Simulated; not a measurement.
# How volume shifts the phonons of Al₂Pt

Al₂Pt (space group Fm3̄m, No. 225), with a = 5.896 Å. Phonons computed with PBEsol in the unnamed code at this volume V and at 0.97 and 1.03 V.

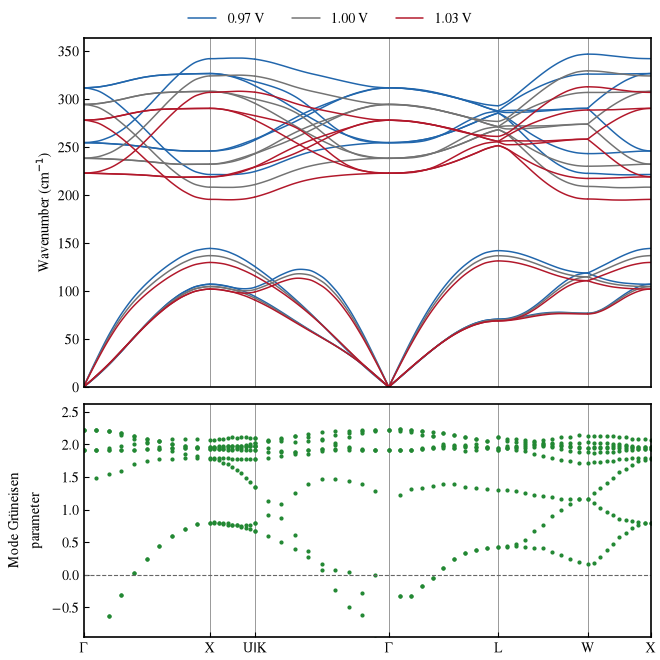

From 97 to 103 % of the volume the highest frequency goes from 347 cm⁻¹ to 313 cm⁻¹. Not every branch softens on expansion: branch 2 between Γ and K, about 40 % of the way from Γ hardens. The lower panel gives the mode Grüneisen parameters, −d ln ω / d ln V, one dot for each branch and wavevector. Their median on this path is 1.93. The lowest, −1.0, is negative: that mode hardens when the crystal expands.

Wall times in the study that this comes from, which may hold more runs than are used here (unnamed code, PBEsol, Al2Pt, 3 atoms, cutoff 420 eV), all on 4 threads of Arm Neoverse V2, shared host:

| run | k-mesh | q-mesh | runs | wall time |
| --- | --- | --- | --- | --- |
| SCF | 6×6×6 | – | 1 | 0.87 s |
| cell relaxation | 12×12×12 | – | 2 | 2.5 to 3.1 s each |
| DFPT phonons | 12×12×12 | – | 1 | 8.9 s |
| DFPT phonons | 12×12×12 | 4×4×4 | 3 | 4.2 to 4.6 min each |
| SCF | 12×12×12 | – | 2 | 0.86 to 0.9 s each |
